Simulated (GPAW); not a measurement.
Consider Ag3SI (Pm-3m).

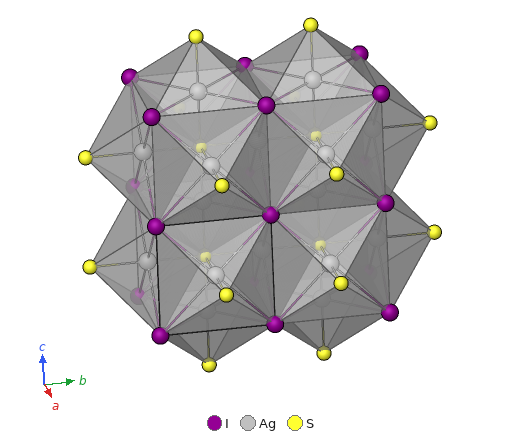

The structure (iodine purple, silver light grey, sulfur yellow). 1×2×2 cells are drawn. Some periodic images of atoms are drawn too.

```cif
data_structure
_symmetry_space_group_name_H-M 'P 1'
_symmetry_Int_Tables_number 1
_cell_length_a 4.8900
_cell_length_b 4.8900
_cell_length_c 4.8900
_cell_angle_alpha 90.000
_cell_angle_beta 90.000
_cell_angle_gamma 90.000
_cell_volume 116.93
loop_
_atom_site_label
_atom_site_type_symbol
_atom_site_fract_x
_atom_site_fract_y
_atom_site_fract_z
_atom_site_occupancy
I1 I 0.00000 0.00000 0.00000 1
Ag2 Ag 0.50000 0.00000 0.50000 1
Ag3 Ag 0.00000 0.50000 0.50000 1
Ag4 Ag 0.50000 0.50000 0.00000 1
S5 S 0.50000 0.50000 0.50000 1
```

Absorber: atom 5, with 6 Ag at 2.44 Å (octahedral, site symmetry m-3m). Method: GPAW, LDA, full core hole (charged cell), 10-atom cell with 6.9 Å between holes, 5×5×5 k points, dipole transitions, Gaussian full width 0.9 eV up to 4 eV, rising linearly to 3.5 eV at 25 eV.

Question: Predict the near-edge structure at the S K edge.

Main maxima up to 24 eV above the zero (height): 4.6 eV (2.58), 7.7 eV (0.93), 10.1 eV (1.00), 13.1 eV (1.22) and 22.8 eV (0.92). A K edge sees empty p states on the absorber. The total-energy difference plus the lowest empty eigenvalue puts the zero at 2473.86 eV. One term is added: -16.82 eV, since the hole is spin-paired here and a spin-polarised one costs that much less in the free atom (computed apart). The photon energy is then 2457.04 eV. The functional and the charged cell's background leave an error in such absolute values: in the free atom LDA prices this hole 9.1 eV below PBE (computed apart), and PBE is itself good to a few eV.

The S K spectrum (energy from the lowest empty level; intensity scaled to a mean of 1 over the first 20 eV):

```
E (eV)  intensity
  -2.0       0.00
  -0.5       0.00
   1.0       0.15
   2.5       1.60
   4.0       2.49
   5.5       1.11
   7.0       0.77
   8.5       0.87
  10.0       1.00
  11.5       0.94
  13.0       1.22
  14.5       0.99
  16.0       0.60
  17.5       0.59
  19.0       0.74
  20.5       0.85
  22.0       0.92
  23.5       0.92
  25.0       0.88
  26.5       0.82
  28.0       0.80
  29.5       0.88
  31.0       0.96
```

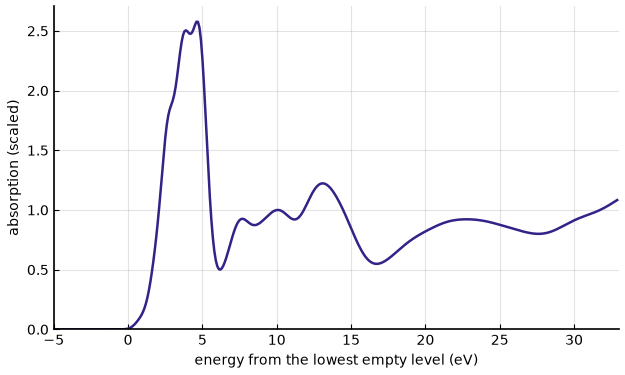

The S K edge.

The mesh is coarse (0.26 Å⁻¹ between points), so small maxima may be mesh ripples. The structure is a published determination, not relaxed.

Run times and hardware (GPAW, LDA, Ag3SI, cutoff 430 eV), all on 4 MPI ranks of Arm Neoverse V2, shared host:

| run | atoms | k-mesh | spectrum's k-mesh | empty bands | core hole | wall time |
| --- | --- | --- | --- | --- | --- | --- |
| SCF | 5 | 5×5×5 | – | – | – | 6.6 s |
| core-level spectrum | 10 | 4×4×4 | 5×5×5 | 142 | FCH | 1.8 min |

[Banner, clock and machine lines of the logs are left out without a mark of their own.]

[Logs are printed without paths, hosts, clocks, repeated set-up lines and the standing remarks that a program may print on its own settings, such as how far it seeks lower states.]

[Hosts, paths, dates, database ids (printed as entryN), source tags and the programs' standing remarks are cut or masked in the printed files.]

[Lists of maxima count a maximum above −3 eV only where it reaches 4 % of the highest in the window and stands out from its surroundings by 2 % of it (1.5 % where it reaches 55 %); shoulders and weaker maxima are passed over, and of the rest the first, up to two pre-edge ones and the few strongest are named.]
